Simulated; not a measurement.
# C3H4O2: single points with varied inputs, part 2 of 2

Gaussian basis; the settings change from run to run. Earlier steps stand in the parts before.

**7. PBEsol/def2-TZVP**

Options: high accuracy.

File in.yaml:

```yaml
crystal:
  periodic: [false, false, false]
  atoms:
    - {symbol: O, position_ang: [1.380706, 2.217400, -0.850125]}
    - {symbol: C, position_ang: [0.833657, 1.125342, -0.397536]}
    - {symbol: C, position_ang: [0.340268, 0.089769, -0.043000]}
    - {symbol: C, position_ang: [-0.291618, -1.158952, 0.359652]}
    - {symbol: O, position_ang: [-1.703537, -1.099241, 0.411266]}
    - {symbol: H, position_ang: [1.459697, 2.867586, -0.142063]}
    - {symbol: H, position_ang: [0.033535, -1.435778, 1.365715]}
    - {symbol: H, position_ang: [0.043449, -1.958349, -0.316050]}
    - {symbol: H, position_ang: [-2.007655, -0.693877, -0.405159]}
basis:
  gaussian: {orbitals: def2-TZVP}
hamiltonian: {xc: {name: PBEsol}}
accuracy: high
output: {forces: true}
```

Launch:

```console
> dft run in.yaml --threads 2 --pin off --events-out ev --progress --plain --max-ram 4352MiB
```

The log of the run, shortened:

```text
Functional definition: PBEsol
  name "PBEsol"
  cite "Perdew et al., Phys. Rev. Lett. 100, 136406 (2008) doi:10.1103/PhysRevLett.100.136406"
  cite "Perdew, Burke & Ernzerhof, Phys. Rev. Lett. 77, 3865 (1996) doi:10.1103/PhysRevLett.77.3865"
  parent pbesol
[...]
3141 factors; integrals over basis functions are off by at most 1.5e-8 eV
[...]
mean field -7235.12336313 eV, -265.8858794525 hartree, gradient 3.3e-8 eV, S^2 0.000000; 0 other end points of the search recorded, 0 dependent functions left out
[...]
reference -7235.12336673 eV, -265.8858795844 hartree; 19, 19 occupied and 160, 160 virtual orbitals, 3141 factors
Total energy: -7235.12336673 eV, -265.8858795844 hartree
Atom 0 at     1.380706     2.217400    -0.850125 Å, force     0.038545    -0.227081    -0.544977 eV/Å
Atom 1 at     0.833657     1.125342    -0.397536 Å, force     0.451681     0.959991    -0.288995 eV/Å
Atom 2 at     0.340268     0.089769    -0.043000 Å, force    -0.527301    -1.191470     0.388525 eV/Å
Atom 3 at    -0.291618    -1.158952     0.359652 Å, force     0.041583     0.427951    -0.180700 eV/Å
Atom 4 at    -1.703537    -1.099241     0.411266 Å, force    -0.148411    -0.289880     0.611882 eV/Å
Atom 5 at     1.459697     2.867586    -0.142063 Å, force     0.062403     0.442319     0.450674 eV/Å
Atom 6 at     0.033535    -1.435778     1.365715 Å, force     0.108219    -0.110664     0.346869 eV/Å
Atom 7 at     0.043449    -1.958349    -0.316050 Å, force     0.150195    -0.293095    -0.226115 eV/Å
Atom 8 at    -2.007655    -0.693877    -0.405159 Å, force    -0.176913     0.281928    -0.557162 eV/Å
Dipole moment:     0.211129     0.365173    -0.005196 e Å
```

Wall time 12 s (2 threads of Arm Neoverse V1, shared host); peak memory 0.67 GiB.

Largest force 1.360 eV/Å, dipole 2.03 D.

**8. B2GP-PLYP/def2-mTZVPP**

Options: atoms shaken by 0.03 Å, a point charge of -1.00 e beside it, high accuracy.

File in.yaml:

```yaml
crystal:
  periodic: [false, false, false]
  atoms:
    - {symbol: O, position_ang: [1.341644, 2.161820, -0.824892]}
    - {symbol: C, position_ang: [0.830776, 1.172977, -0.358549]}
    - {symbol: C, position_ang: [0.311621, 0.104315, -0.014438]}
    - {symbol: C, position_ang: [-0.283649, -1.163032, 0.325661]}
    - {symbol: O, position_ang: [-1.759468, -1.104885, 0.427214]}
    - {symbol: H, position_ang: [1.431604, 2.876880, -0.167838]}
    - {symbol: H, position_ang: [0.019153, -1.448697, 1.401825]}
    - {symbol: H, position_ang: [0.032041, -1.933405, -0.288591]}
    - {symbol: H, position_ang: [-2.041088, -0.706997, -0.454205]}
basis:
  gaussian: {orbitals: def2-mTZVPP, point_charges: [{charge: -1.00, position_ang: [4.674, 0.554, -0.155]}]}
hamiltonian: {xc: {name: B2GP-PLYP}}
accuracy: high
output: {forces: true}
```

Same command.

The log of the run, shortened:

```text
Functional definition: B2GP-PLYP
  name "B2GP-PLYP"
  cite "Karton, Tarnopolsky, Lamère, Schatz & Martin, J. Phys. Chem. A 112, 12868 (2008) doi:10.1021/jp801805p"
  cite "Becke, Phys. Rev. A 38, 3098 (1988) doi:10.1103/PhysRevA.38.3098"
  cite "Lee, Yang & Parr, Phys. Rev. B 37, 785 (1988) doi:10.1103/PhysRevB.37.785"
[...]
2559 factors; integrals over basis functions are off by at most 2.0e-8 eV
[...]
mean field -7252.10422094 eV, -266.5099144669 hartree, gradient 8.3e-9 eV, S^2 0.000000; 0 other end points of the search recorded, 0 dependent functions left out
5 core orbitals not correlated: weight in the atoms' cores, before any rotation towards them, 1.000 or more for the frozen orbitals, at most 0.000 for the correlated occupied ones
reference -7252.10423873 eV, -266.5099151205 hartree; 14, 14 occupied and 106, 106 virtual orbitals, 2559 factors
second order -26.11899026 eV of doubles, -0.00000000 eV of singles
[...]
Total energy: -7261.50707522 eV, -266.8554629882 hartree
Atom 0 at     1.341644     2.161820    -0.824892 Å, force     2.579839     6.003072    -1.925899 eV/Å
Atom 1 at     0.830776     1.172977    -0.358549 Å, force    -3.931913    -8.362658     3.068039 eV/Å
Atom 2 at     0.311621     0.104315    -0.014438 Å, force     1.106323     2.672767    -1.154316 eV/Å
Atom 3 at    -0.283649    -1.163032     0.325661 Å, force    -0.836634     1.231292     3.994895 eV/Å
Atom 4 at    -1.759468    -1.104885     0.427214 Å, force     0.332679     0.580489    -2.252125 eV/Å
Atom 5 at     1.431604     2.876880    -0.167838 Å, force     0.329935    -0.334430    -0.415790 eV/Å
Atom 6 at     0.019153    -1.448697     1.401825 Å, force    -0.398470     0.355735    -1.679054 eV/Å
Atom 7 at     0.032041    -1.933405    -0.288591 Å, force     0.450878    -1.502347    -1.465100 eV/Å
Atom 8 at    -2.041088    -0.706997    -0.454205 Å, force     0.410084    -0.742818     1.801768 eV/Å
Dipole moment:     0.587560     0.554075    -0.112433 e Å
```

Wall time 23 s (2 threads of Arm Neoverse V1, shared host); peak memory 0.62 GiB.

Largest force 9.737 eV/Å, dipole 3.92 D.

**9. B97M-V/def2-SVPD**

Options: atoms shaken by 0.15 Å, high accuracy.

File in.yaml:

```yaml
crystal:
  periodic: [false, false, false]
  atoms:
    - {symbol: O, position_ang: [1.308195, 1.836033, -0.835318]}
    - {symbol: C, position_ang: [0.560995, 1.247738, -0.379807]}
    - {symbol: C, position_ang: [0.171223, -0.016978, 0.106177]}
    - {symbol: C, position_ang: [-0.401325, -0.984063, 0.077731]}
    - {symbol: O, position_ang: [-1.563920, -1.572773, 0.305542]}
    - {symbol: H, position_ang: [1.486519, 2.831550, -0.189326]}
    - {symbol: H, position_ang: [0.184231, -1.477584, 1.594131]}
    - {symbol: H, position_ang: [-0.186091, -1.792251, -0.209861]}
    - {symbol: H, position_ang: [-1.837024, -0.681190, -0.384479]}
basis:
  gaussian: {orbitals: def2-SVPD}
hamiltonian: {xc: {name: B97M-V}}
accuracy: high
output: {forces: true}
```

Same command.

The log of the run, shortened:

```text
Functional definition: B97M-V
  name "B97M-V"
  cite "Mardirossian & Head-Gordon, J. Chem. Phys. 142, 074111 (2015) doi:10.1063/1.4907719"
  cite "Becke, J. Chem. Phys. 107, 8554 (1997) doi:10.1063/1.475007"
  cite "Vydrov & Van Voorhis, J. Chem. Phys. 133, 244103 (2010) doi:10.1063/1.3521275"
  # Of w^i u^j: cxij and so on, Table III.
[...]
  gx(w, u) = cx00 + cx01*u + cx02*u^2 + (cx10 + cx11*u)*w
  gss(w, u) = css00 + css02*u^2 + css10*w + (css32*w^3 + css42*w^4)*u^2
  gos(w, u) = cos00 + cos01*u + cos03*u^3 + cos10*w + cos32*w^3*u^2
[...]
      + integral(e_c_pw_mod_opposite_spin*gos(b97_w_opposite, b97_u_opposite)) + vv10(b, c)
2761 factors; integrals over basis functions are off by at most 3.4e-9 eV
[...]
mean field -7246.93906756 eV, -266.3200985811 hartree, gradient 5.7e-8 eV, S^2 0.000000; 0 other end points of the search recorded, 0 dependent functions left out
[...]
Total energy: -7246.93907399 eV, -266.3200988176 hartree
Atom 0 at     1.308195     1.836033    -0.835318 Å, force    16.944605    17.433099    -8.637382 eV/Å
Atom 1 at     0.560995     1.247738    -0.379807 Å, force   -18.999848   -22.711946    12.678970 eV/Å
Atom 2 at     0.171223    -0.016978     0.106177 Å, force    13.022729    27.792747    -3.944366 eV/Å
Atom 3 at    -0.401325    -0.984063     0.077731 Å, force    -8.976212   -11.778333     8.310883 eV/Å
Atom 4 at    -1.563920    -1.572773     0.305542 Å, force    -8.083802     5.181186    -2.390314 eV/Å
Atom 5 at     1.486519     2.831550    -0.189326 Å, force     0.675878    -0.780904    -1.553232 eV/Å
Atom 6 at     0.184231    -1.477584     1.594131 Å, force    -0.141821    -0.095714    -0.797227 eV/Å
Atom 7 at    -0.186091    -1.792251    -0.209861 Å, force     7.562469   -11.649963    -5.884921 eV/Å
Atom 8 at    -1.837024    -0.681190    -0.384479 Å, force    -2.003999    -3.390173     2.217589 eV/Å
Dipole moment:     0.165945     0.739184    -0.459615 e Å
```

It took 52 s on 2 threads of Arm Neoverse V1, shared host; peak memory 0.7 GiB.

Largest force 32.212 eV/Å, dipole 4.26 D.

**10. PBE0/STO-3G**

Options: multiplicity 3, atoms shaken by 0.15 Å, a grid of angular degree 11, D3(BJ) dispersion.

File in.yaml:

```yaml
crystal:
  periodic: [false, false, false]
  atoms:
    - {symbol: O, position_ang: [1.283085, 2.149163, -0.404823]}
    - {symbol: C, position_ang: [0.967247, 0.826455, -0.542371]}
    - {symbol: C, position_ang: [0.458292, 0.148365, -0.048235]}
    - {symbol: C, position_ang: [-0.095926, -1.372640, 0.085040]}
    - {symbol: O, position_ang: [-1.747808, -1.053284, 0.178518]}
    - {symbol: H, position_ang: [1.285637, 2.924286, 0.000104]}
    - {symbol: H, position_ang: [0.111649, -1.375288, 1.214551]}
    - {symbol: H, position_ang: [0.007356, -2.021144, -0.353680]}
    - {symbol: H, position_ang: [-1.904706, -0.370807, -0.243062]}
basis:
  gaussian: {orbitals: STO-3G, final_grid: {core_spheres: 5, valence_spheres: 4, degree: 11}}
magnetization: {spin_polarized: true, initial_magnetization: 2}
hamiltonian: {xc: {name: PBE0}, dispersion: d3bj}
output: {forces: true}
```

Launched as before.

The log of the run, shortened:

```text
Functional definition: PBE0
  name "PBE0"
  cite "Adamo & Barone, J. Chem. Phys. 110, 6158 (1999) doi:10.1063/1.478522"
  cite "Perdew, Burke & Ernzerhof, Phys. Rev. Lett. 77, 3865 (1996) doi:10.1103/PhysRevLett.77.3865"
  parent pbe
[...]
409 factors; integrals over basis functions are off by at most 3.7e-5 eV
[...]
mean field -7142.96557196 eV, -262.4991430935 hartree, gradient 6.8e-6 eV, S^2 2.007105; 5 other end points of the search recorded, 0 dependent functions left out
[...]
reference -7142.96560474 eV, -262.4991442983 hartree; 20, 18 occupied and 9, 11 virtual orbitals, 409 factors
Total energy: -7143.08655087 eV, -262.5035889866 hartree
Atom 0 at     1.283085     2.149163    -0.404823 Å, force     0.674035    -7.838085    -5.852602 eV/Å
Atom 1 at     0.967247     0.826455    -0.542371 Å, force    33.486235    41.366305   -33.537041 eV/Å
Atom 2 at     0.458292     0.148365    -0.048235 Å, force   -34.443417   -47.465381    31.638859 eV/Å
Atom 3 at    -0.095926    -1.372640     0.085040 Å, force    -8.900396    33.221748    21.542309 eV/Å
Atom 4 at    -1.747808    -1.053284     0.178518 Å, force     7.103351   -18.827569    10.187792 eV/Å
Atom 5 at     1.285637     2.924286     0.000104 Å, force    -0.352837    10.367234     6.293581 eV/Å
Atom 6 at     0.111649    -1.375288     1.214551 Å, force    -0.068606    -1.893252    -1.700201 eV/Å
Atom 7 at     0.007356    -2.021144    -0.353680 Å, force     4.938398   -25.792208   -18.044942 eV/Å
Atom 8 at    -1.904706    -0.370807    -0.243062 Å, force    -2.436763    16.861207   -10.527755 eV/Å
Dipole moment:     0.192479     0.680512     0.088731 e Å
```

It took 1.6 s on 2 threads of Arm Neoverse V1, shared host.

Largest force 66.636 eV/Å, dipole 3.42 D, ⟨S²⟩ 2.007.

**11. All runs side by side**

| level | charge | multiplicity | geometry | functions | energy (eV) | time |
| --- | --- | --- | --- | --- | --- | --- |
| BHLYP/def2-SVP | 0 | 1 | relaxed | 90 | -7258.026 | 5.5 s |
| PBE-QIDH/6-31G* | 0 | 1 | relaxed | 83 | -7255.675 | 3.9 s |
| B97M-V/def2-TZVP | 0 | 1 | relaxed, point charge | 179 | -7269.193 | 11 s |
| MP2/aug-pcseg-2 | 0 | 1 | relaxed | 322 | -7254.621 | 36 s |
| B97M-V/def2-mTZVPP | 0 | 1 | relaxed, point charge | 125 | -7268.920 | 39 s |
| PBEsol/def2-TZVP | 0 | 1 | relaxed | 179 | -7235.123 | 12 s |
| B2GP-PLYP/def2-mTZVPP | 0 | 1 | shaken, point charge | 125 | -7261.507 | 23 s |
| B97M-V/def2-SVPD | 0 | 1 | shaken | 138 | -7246.939 | 52 s |
| PBE0/STO-3G | 0 | 3 | shaken | 29 | -7143.087 | 1.6 s |

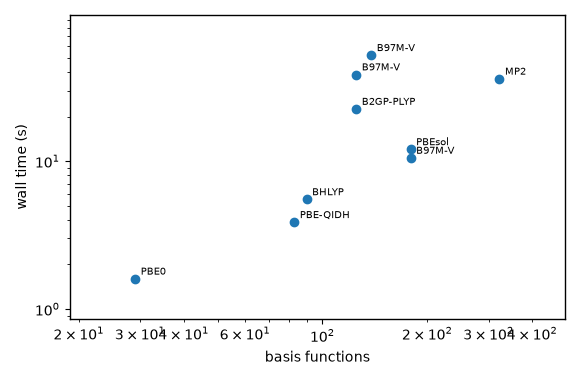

Wall time against the number of basis functions (shared host).

**12. Outcome**

The summary covers parts 1 to 2.

| quantity | value |
| --- | --- |
| runs | 9 |
| quickest | PBE0/STO-3G, 1.6 s |
| slowest | B97M-V/def2-SVPD, 52 s |
| spread of total energies, same state and geometry | 22.9 eV |
| dipole, same state and geometry | 1.87 to 2.03 D |

Run time spans a factor of 33, from PBE0/STO-3G to B97M-V/def2-SVPD. The jobs differ in tasks and options as well as level. Total energies at one charge and spin differ by 23 eV between levels, so only differences within one level mean anything. At the PBE0-D4/def2-TZVP geometry and in the same state, runs without warnings or point charges leave forces up to 1.36 eV/Å (PBEsol/def2-TZVP), against 32.2 eV/Å where the atoms were moved. At that geometry and state the dipole changes by 8 % between the lowest and highest value.
